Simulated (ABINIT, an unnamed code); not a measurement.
# CaO (Lime): bands and cutoff in G0W0 with ABINIT

Wanted: a converged G0W0 gap of CaO (Lime), or an estimate of the limit.

Method: PBE and many-body steps on it, plane waves, in ABINIT 10.8.3.

### 1. The starting structure

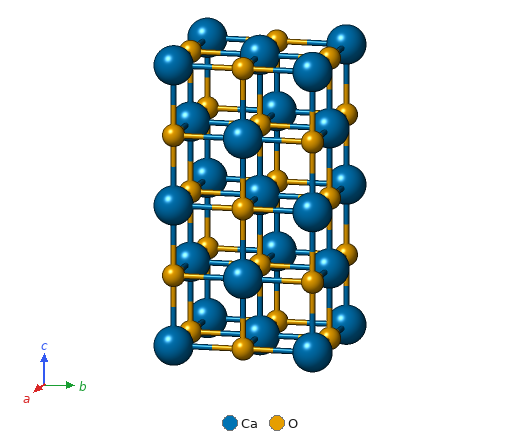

Start, viewed slightly off an axis; calcium blue, oxygen orange. 1×1×2 cells are drawn. This picture shows the conventional cell, with its axes. Some periodic images of atoms are drawn too.

The cell and positions come from the Crystallography Open Database and are kept as given unless a step says otherwise.

### 2. Empty states on the mesh, 6×6×6 mesh, 522 bands

This step: ABINIT 10.8.3; DFT, PBE, plane waves, norm-conserving pseudopotentials.

The sums over transitions need many empty states on a uniform mesh; this step solves for them.

run.abi

```
acell 3*1.0 Angstrom
rprim 
  -0.000000000000 2.406500000000 2.406500000000
  2.406500000000 -0.000000000000 2.406500000000
  2.406500000000 2.406500000000 -0.000000000000
ntypat 2
znucl 20 8
natom 2
typat 1 2
xred 
  0.000000000000 0.000000000000 0.000000000000
  0.500000000000 0.500000000000 0.500000000000
pp_dirpath "pseudos"
pseudos "Ca.upf, O.upf"
ecut 36
ngkpt 6 6 6
nshiftk 1
shiftk 0 0 0
kptopt 1
chksymbreak 0
irdden 1
istwfk *1
nband 522
prtvol 0
optdriver 6
gwr_task "HDIAGO"
paral_kgb 0
occopt 1
indata_prefix "in"
outdata_prefix "out"
tmpdata_prefix "tmp"
```

Started as:

```sh
$ OMP_NUM_THREADS=1 mpirun -n 8 abinit run.abi > log
```

Output:

```text
.Version 10.8.3 of ABINIT. v10.8.2 released Aug 2026.

 Symmetries : space group Fm -3 m (#225); Bravais cF (face-center cubic)
[... echo of the input left out ...]
== DATASET  1 ==================================================================
-   mpi_nproc: 8, omp_nthreads: 1 (-1 if OMP is not activated)

--- !DatasetInfo
iteration_state: {dtset: 1, }
dimensions: {natom: 2, nkpt: 16, mband: 522, nsppol: 1, nspinor: 1, nspden: 1, mpw: 1964, }
cutoff_energies: {ecut:  36.0, pawecutdg:  -1.0, }
[...]
Indirect band gap semiconductor
 Fundamental gap:     3.662 (eV)
   VBM:     5.064 (eV) at k: [ 0.0000E+00,  0.0000E+00,  0.0000E+00]
   CBM:     8.727 (eV) at k: [ 5.0000E-01,  5.0000E-01,  0.0000E+00]
 Direct gap:         4.037 (eV) at k: [ 5.0000E-01,  5.0000E-01,  0.0000E+00]

== END DATASET(S) ==============================================================
================================================================================

 -outvars: echo values of variables after computation  --------
           etotal      0.0000000000E+00
            nband         522
             nkpt          16
          spgroup         225
 [... the other variables as echoed above ...]

 Calculation completed.
```

It took 14 s on 8 MPI ranks of Arm Neoverse V2, shared host; peak memory 2.2 GiB.

Numbers from this step:

| Property | Result |
| --- | --- |
| gap | 3.662 eV |
| k of the valence top | 0, 0, 0 |
| k of the conduction bottom | 0.5, 0.5, 0 |
| least direct gap | 4.037 eV |
| k points computed | 16 |
| lowest point of the top converged band, above the valence top | 375.0805 eV |

On this mesh the gap is 3.662 eV.

The density comes from a self-consistent run that is not shown.

### 3. Screening, 6×6×6 mesh, 71 bands, screening to 152.4 eV

The RPA dielectric matrix is built and inverted for each q.

This step: RPA screening on PBE, plane waves, norm-conserving pseudopotentials.

run.abi: that of step 2 with these lines changed.

```diff
@@ -20,10 +20,11 @@
 chksymbreak 0
-irdden 1
 istwfk *1
-nband 522
-prtvol 0
-optdriver 6
-gwr_task "HDIAGO"
-paral_kgb 0
 occopt 1
+irdwfk 1
+optdriver 3
+nband 71
+ecuteps 5.6
+inclvkb 2
+awtr 1
+symchi 1
 indata_prefix "in"
```

Output:

```text
.Version 10.8.3 of ABINIT. v10.8.2 released Aug 2026.

 Symmetries : space group Fm -3 m (#225); Bravais cF (face-center cubic)
[... echo of the input left out ...]
== DATASET  1 ==================================================================
-   mpi_nproc: 8, omp_nthreads: 1 (-1 if OMP is not activated)

--- !DatasetInfo
iteration_state: {dtset: 1, }
dimensions: {natom: 2, nkpt: 16, mband: 71, nsppol: 1, nspinor: 1, nspden: 1, mpw: 1964, }
cutoff_energies: {ecut:  36.0, pawecutdg:  -1.0, }
electrons: {nelect:   1.60000000E+01, charge:   0.00000000E+00, occopt:   1.00000000E+00, tsmear:   1.00000000E-02, }

 SCREENING: Calculation of the susceptibility and dielectric matrices

 Based on a program developped by R.W. Godby, V. Olevano, G. Onida, and L. Reining.
 Incorporated in ABINIT by V. Olevano, G.-M. Rignanese, and M. Torrent.
.Using double precision arithmetic ; gwpc =  8

[... cell and pseudopotentials left out ...]
--------------------------------------------------------------------------------

 ==== K-mesh for the wavefunctions ====
 Number of points in the irreducible wedge :    16
[... list of points left out ...]
 Together with 48 symmetry operations and time-reversal symmetry
 yields   216 points in the full Brillouin Zone.

 ==== Q-mesh for the screening function ====
 Number of points in the irreducible wedge :    16
[... list of points left out ...]
 Together with 48 symmetry operations and time-reversal symmetry
 yields   216 points in the full Brillouin Zone.

 setmesh: FFT mesh size selected  =    24x   24x   24
          total number of points  =        13824

 vcoul_init : cutoff-mode = AUXILIARY_FUNCTION
 q-points for optical limit:   1
     1)      0.000010    0.000020    0.000030

- screening: taking advantage of time-reversal symmetry
- Maximum band index for partially occupied states nbvw = 8
- Remaining bands to be divided among processors   nbcw = 63
- Number of bands treated by each node ~7

 Number of electrons calculated from density =   16.0000; Expected =   16.0000
 average of density, n =  0.085062
 r_s =    1.4106
 omega_plasma =   28.1335 [eV]

 calculating chi0 at frequencies [eV] :
  1    0.000000E+00    0.000000E+00
  2    0.000000E+00    2.813348E+01

--------------------------------------------------------------------------------
  q-point number  1        q = ( 0.000000, 0.000000, 0.000000) [r.l.u.]
--------------------------------------------------------------------------------
[... chi0 elements left out ...]
 For q-point:  0.000010 0.000020 0.000030
  dielectric constant =   3.5713
  dielectric constant without local fields =   3.9201

  Average fulfillment of the sum rule on Im[epsilon] for q-point    1 :     65.58  [%]
[... wings left out ...]
  q-point number  2        q = ( 0.166667, 0.000000, 0.000000) [r.l.u.]
--------------------------------------------------------------------------------
[... chi0 elements left out ...]
  Average fulfillment of the sum rule on Im[epsilon] for q-point    2 :     79.20  [%]

 [... 14 further q-points ...]
```

It took 20 s on 8 MPI ranks; peak memory 1.1 GiB.

Numbers from this step:

```yaml
eps_infinity_with_local_fields_on_this_mesh_along_the_program_s_q_direction: 3.571
the_same_without_local_fields: 3.920
plasma_frequency: 28.13 eV
plane_waves_in_the_screening_matrix: 113
```

Local fields lower ε∞ by 9 %.

### 4. 71 bands, 152.4 eV

The self-energy is evaluated for the states that the input lists, and the levels follow from it, in one-shot runs by the linearised quasiparticle equation.

This step: G0W0 on PBE, plane waves, norm-conserving pseudopotentials.

run.abi: that of step 3 with these lines changed.

```diff
@@ -23,8 +23,17 @@
 irdwfk 1
-optdriver 3
+optdriver 4
 nband 71
+gwcalctyp 0
+ecutsigx 36
+symsigma 1
+nkptgw 2
+kptgw 
+  0.0000000000 0.0000000000 0.0000000000
+  0.5000000000 0.5000000000 0.0000000000
+bdgw 
+  6 12
+  7 10
 ecuteps 5.6
-inclvkb 2
-awtr 1
-symchi 1
+irdscr 1
+ppmodel 1
 indata_prefix "in"
```

Output:

```text
.Version 10.8.3 of ABINIT. v10.8.2 released Aug 2026.

 Symmetries : space group Fm -3 m (#225); Bravais cF (face-center cubic)
[... echo of the input left out ...]
== DATASET  1 ==================================================================
-   mpi_nproc: 8, omp_nthreads: 1 (-1 if OMP is not activated)

--- !DatasetInfo
iteration_state: {dtset: 1, }
dimensions: {natom: 2, nkpt: 16, mband: 71, nsppol: 1, nspinor: 1, nspden: 1, mpw: 1964, }
cutoff_energies: {ecut:  36.0, pawecutdg:  -1.0, }
electrons: {nelect:   1.60000000E+01, charge:   0.00000000E+00, occopt:   1.00000000E+00, tsmear:   1.00000000E-02, }

 SIGMA: Calculation of the GW corrections

 Based on a program developped by R.W. Godby, V. Olevano, G. Onida, and L. Reining.
 Incorporated in ABINIT by V. Olevano, G.-M. Rignanese, and M. Torrent.
.Using double precision arithmetic ; gwpc =  8

[... cell and pseudopotentials left out ...]
--------------------------------------------------------------------------------

 ==== K-mesh for the wavefunctions ====
 Number of points in the irreducible wedge :    16
[... list of points left out ...]
 Together with 48 symmetry operations and time-reversal symmetry
 yields   216 points in the full Brillouin Zone.

 ==== Q-mesh for screening function ====
 Number of points in the irreducible wedge :    16
[... list of points left out ...]
 Together with 48 symmetry operations and time-reversal symmetry
 yields   216 points in the full Brillouin Zone.

 vcoul_init : cutoff-mode = AUXILIARY_FUNCTION
 q-points for optical limit:   1
     1)      0.000010    0.000020    0.000030
 setmesh: FFT mesh size selected  =    36x   36x   36
          total number of points  =        46656

 Number of electrons calculated from density =   16.0000; Expected =   16.0000
 average of density, n =  0.085062
 r_s =    1.4106
 omega_plasma =   28.1335 [eV]

 === KS Band Gaps ===
  >>>> For spin  1
   Minimum direct gap =   4.0368 [eV], located at k-point      :   0.5000  0.5000  0.0000
   Fundamental gap    =   3.6624 [eV], Top of valence bands at :   0.0000  0.0000  0.0000
                                       Bottom of conduction at :   0.5000  0.5000  0.0000
 SIGMA fundamental parameters:
 PLASMON POLE MODEL  1
 number of plane-waves for SigmaX                 1917
 number of plane-waves for SigmaC and W            113
 number of plane-waves for wavefunctions          1917
 number of bands                                    71
 number of independent spin polarizations            1
 number of spinorial components                      1
 number of k-points in IBZ                          16
 number of q-points in IBZ                          16
 number of symmetry operations                      48
 number of k-points in BZ                          216
 number of q-points in BZ                          216
 number of frequencies for dSigma/dE                 9
 frequency step for dSigma/dE [eV]                0.25
 number of omega for Sigma on real axis              0
 max omega for Sigma on real axis  [eV]           0.00
 zcut for avoiding poles [eV]                     0.10

 EPSILON^-1 parameters (SCR file):
 dimension of the eps^-1 matrix on file            113
 dimension of the eps^-1 matrix used               113
 number of plane-waves for wavefunctions          1917
 number of bands                                    71
 number of q-points in IBZ                          16
 number of frequencies                               2
 number of real frequencies                          1
 number of imag frequencies                          1

 matrix elements of self-energy operator (all in [eV])

 Perturbative Calculation

--- !SelfEnergy_ee
iteration_state: {dtset: 1, }
kpoint     : [   0.000,    0.000,    0.000, ]
spin       : 1
KS_gap     :    4.714
QP_gap     :    6.089
Delta_QP_KS:    1.374
data: !SigmaeeData |
     Band     E0 <VxcDFT>   SigX SigC(E0)      Z dSigC/dE  Sig(E)    E-E0       E
        6   5.064 -19.387 -24.633   4.255   0.785  -0.274 -20.165  -0.778   4.287
        7   5.064 -19.387 -24.633   4.255   0.785  -0.274 -20.165  -0.778   4.287
        8   5.064 -19.387 -24.633   4.255   0.785  -0.274 -20.165  -0.778   4.287
        9   9.779 -10.893  -6.430  -3.758   0.846  -0.182 -10.296   0.597  10.376
       10  11.292 -13.900  -7.002  -4.502   0.844  -0.185 -11.879   2.021  13.313
       11  11.292 -13.900  -7.002  -4.502   0.844  -0.185 -11.879   2.021  13.313
       12  11.292 -13.900  -7.002  -4.502   0.844  -0.185 -11.879   2.021  13.313

--- !SelfEnergy_ee
iteration_state: {dtset: 1, }
kpoint     : [   0.500,    0.500,    0.000, ]
spin       : 1
KS_gap     :    4.037
QP_gap     :    6.228
Delta_QP_KS:    2.191
data: !SigmaeeData |
     Band     E0 <VxcDFT>   SigX SigC(E0)      Z dSigC/dE  Sig(E)    E-E0       E
        7   4.690 -18.916 -24.314   4.257   0.784  -0.275 -19.810  -0.895   3.795
        8   4.690 -18.916 -24.314   4.257   0.784  -0.275 -19.810  -0.895   3.795
        9   8.727 -11.430  -5.899  -4.008   0.851  -0.174 -10.134   1.296  10.023
       10  13.087 -16.112  -8.832  -4.551   0.835  -0.197 -13.833   2.279  15.366

== END DATASET(S) ==============================================================
================================================================================

 -outvars: echo values of variables after computation  --------
           etotal      0.0000000000E+00
            nband          71
             nkpt          16
          spgroup         225
 [... the other variables as echoed above ...]

 Calculation completed.
```

Wall time 3.5 s (8 MPI ranks); peak memory 1.1 GiB; 27 s of CPU time.

This step gave:

- G0W0 gap on the points computed: 5.736 eV
- starting gap on the mesh: 3.662 eV
- k of the valence top: 0, 0, 0
- k of the conduction bottom: 0.5, 0.5, 0
- Z at the valence top: 0.785
- Z at the conduction bottom: 0.851
- least direct G0W0 gap on the computed points: 6.089 eV

The gap on the mesh goes from 3.66 eV to 5.74 eV, a correction of +2.07 eV.

### 5. Screening, 6×6×6 mesh, 214 bands, screening to 283 eV

This step: RPA screening on PBE, plane waves, norm-conserving pseudopotentials.

run.abi: that of step 4 with these lines changed.

```diff
@@ -23,17 +23,8 @@
 irdwfk 1
-optdriver 4
-nband 71
-gwcalctyp 0
-ecutsigx 36
-symsigma 1
-nkptgw 2
-kptgw 
-  0.0000000000 0.0000000000 0.0000000000
-  0.5000000000 0.5000000000 0.0000000000
-bdgw 
-  6 12
-  7 10
-ecuteps 5.6
-irdscr 1
-ppmodel 1
+optdriver 3
+nband 214
+ecuteps 10.4
+inclvkb 2
+awtr 1
+symchi 1
 indata_prefix "in"
```

Output:

```text
.Version 10.8.3 of ABINIT. v10.8.2 released Aug 2026.

 Symmetries : space group Fm -3 m (#225); Bravais cF (face-center cubic)
[... echo of the input left out ...]
== DATASET  1 ==================================================================
-   mpi_nproc: 8, omp_nthreads: 1 (-1 if OMP is not activated)

--- !DatasetInfo
iteration_state: {dtset: 1, }
dimensions: {natom: 2, nkpt: 16, mband: 214, nsppol: 1, nspinor: 1, nspden: 1, mpw: 1964, }
cutoff_energies: {ecut:  36.0, pawecutdg:  -1.0, }
electrons: {nelect:   1.60000000E+01, charge:   0.00000000E+00, occopt:   1.00000000E+00, tsmear:   1.00000000E-02, }

 SCREENING: Calculation of the susceptibility and dielectric matrices

 Based on a program developped by R.W. Godby, V. Olevano, G. Onida, and L. Reining.
 Incorporated in ABINIT by V. Olevano, G.-M. Rignanese, and M. Torrent.
.Using double precision arithmetic ; gwpc =  8

[... cell and pseudopotentials left out ...]
--------------------------------------------------------------------------------

 ==== K-mesh for the wavefunctions ====
 Number of points in the irreducible wedge :    16
[... list of points left out ...]
 Together with 48 symmetry operations and time-reversal symmetry
 yields   216 points in the full Brillouin Zone.

 ==== Q-mesh for the screening function ====
 Number of points in the irreducible wedge :    16
[... list of points left out ...]
 Together with 48 symmetry operations and time-reversal symmetry
 yields   216 points in the full Brillouin Zone.

 setmesh: FFT mesh size selected  =    27x   27x   27
          total number of points  =        19683

 vcoul_init : cutoff-mode = AUXILIARY_FUNCTION
 q-points for optical limit:   1
     1)      0.000010    0.000020    0.000030

- screening: taking advantage of time-reversal symmetry
- Maximum band index for partially occupied states nbvw = 8
- Remaining bands to be divided among processors   nbcw = 206
- Number of bands treated by each node ~25

 Number of electrons calculated from density =   16.0000; Expected =   16.0000
 average of density, n =  0.085062
 r_s =    1.4106
 omega_plasma =   28.1335 [eV]

 calculating chi0 at frequencies [eV] :
  1    0.000000E+00    0.000000E+00
  2    0.000000E+00    2.813348E+01

--------------------------------------------------------------------------------
  q-point number  1        q = ( 0.000000, 0.000000, 0.000000) [r.l.u.]
--------------------------------------------------------------------------------
[... chi0 elements left out ...]
 For q-point:  0.000010 0.000020 0.000030
  dielectric constant =   3.5653
  dielectric constant without local fields =   3.9236

  Average fulfillment of the sum rule on Im[epsilon] for q-point    1 :     85.49  [%]
[... wings left out ...]
  q-point number  2        q = ( 0.166667, 0.000000, 0.000000) [r.l.u.]
--------------------------------------------------------------------------------
[... chi0 elements left out ...]
  Average fulfillment of the sum rule on Im[epsilon] for q-point    2 :     89.19  [%]

 [... 14 further q-points ...]
```

The job ended after 2 min (8 MPI ranks; peak memory 2.4 GiB).

This step gave:

```
ε∞ with local fields, on this mesh, along the program's q direction : 3.565
the same without local fields                                       : 3.924
plasma frequency                                                    : 28.13 eV
plane waves in the screening matrix                                 : 307
```

[end of part 1 of 2]

[Paths, hosts, dates, memory and timing lines, banners, echoed tables and standing remarks are left out of the program output.]

[Logs are printed without paths, hosts, clocks, repeated set-up lines and the standing remarks that a program may print on its own settings, such as how far it seeks lower states.]

[Runs of the session that timed out or met a known fault of the program may be left out.]

[Hosts, paths, dates, database ids (printed as entryN), source tags and the programs' standing remarks are cut or masked in the printed files.]

[G0W0 gaps are taken among the corrected bands and points alone; a level outside them can change the order at an edge.]

[Where the unnamed code stands beside ABINIT at settings called matched, ABINIT's density can come from a denser mesh and the files from another edition; pairs whose starting gaps differed by over 0.03 eV were left out, so agreement reads better than it is.]
